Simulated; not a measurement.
BAs, space group F-43m: phonon branches.

Computed with an electronic-structure code: DFT r2SCAN, scalar-relativistic, plane waves, PAW; PAW set soft_1. Settings: cutoff 500 eV, 12×12×12 k-mesh, fixed occupations, search for lower states off, third order supercell 3×3×3, pair cutoff 4.115 Å, distances inside cutoff 3, atoms in the supercell 54, q-mesh of the transport sums 23×23×23, isotopes natural, dipole term asked on, 6×6×6 q-mesh, PAW set soft 1. The program's warnings: phonon interpolation lacks quadrupole term and rigid motions undeclared. The conductivities include the coherence part between close branches; the shares for grains, isotopes, branches and paths are of the relaxation-time populations alone. Cubic couplings among atoms farther apart than the pair cutoff are dropped, and neither the cutoff nor the q-mesh was shown to be converged here.

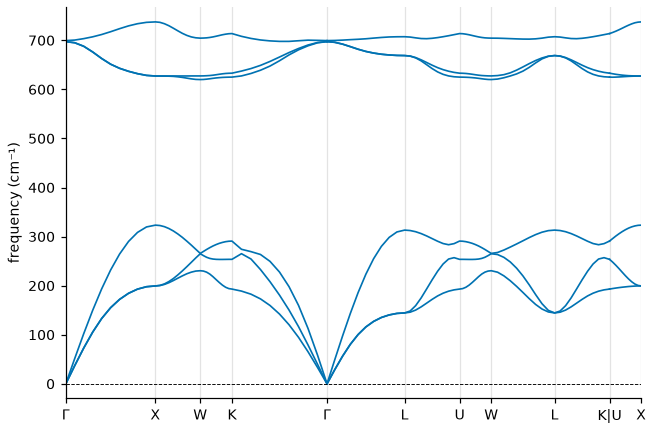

Phonon branches along the path.

Question: What does this show?

With 2 atoms in the cell there are 6 branches, three of them acoustic and zero at Γ. The masses differ by a factor of 6.9 (As against B): the 3 top branches, three for each B, split off, and on this path no mode lies between 323 and 620 cm⁻¹. The highest branch reaches 738 cm⁻¹ on this path, at X. No branch goes imaginary on this path.

LO-TO term included. Phonon branches along the path, in cm⁻¹:

| point | branch 1 | branch 2 | branch 3 | branch 4 | branch 5 | branch 6 |
| --- | --- | --- | --- | --- | --- | --- |
| Γ | 0 | 0 | 0 | 697 | 697 | 700 |
| X | 200 | 200 | 323 | 627 | 627 | 738 |
| W | 230 | 265 | 266 | 620 | 628 | 704 |
| K | 193 | 254 | 291 | 625 | 633 | 714 |
| Γ | 0 | 0 | 0 | 697 | 697 | 700 |
| L | 144 | 144 | 313 | 669 | 669 | 707 |
| U | 193 | 254 | 291 | 625 | 633 | 714 |
| W | 230 | 265 | 266 | 620 | 628 | 704 |
| L | 144 | 144 | 313 | 669 | 669 | 707 |
| K | 193 | 254 | 291 | 625 | 633 | 714 |
| jump to U | 193 | 254 | 291 | 625 | 633 | 714 |
| X | 200 | 200 | 323 | 627 | 627 | 738 |

Measured cost of this study's runs, whether or not they are used above (r2SCAN, BAs, cutoff 500 eV), all on 1 × NVIDIA GB200 (shared by up to 2 runs) with 18 threads of Arm Neoverse V2, shared host:

| run | atoms | k-mesh | q-mesh | third-order supercell | dense mesh | wall time |
| --- | --- | --- | --- | --- | --- | --- |
| SCF | 2 | 6×6×6 | – | – | – | 1.3 s |
| cell relaxation | 2 | 10×10×10 | – | – | – | 3.4 s |
| cell relaxation | 2 | 12×12×12 | – | – | – | 2.9 s |
| finite-displacement phonons and thermal conductivity | 2 in the unit cell | 12×12×12 | 6×6×6 | 3×3×3 | 23×23×23 | 12 min |

[Hosts, paths, dates, database ids (printed as entryN), source tags and the programs' standing remarks are cut or masked in the printed files.]

[A step with changed settings may run another functional than the one named; its input shows which.]
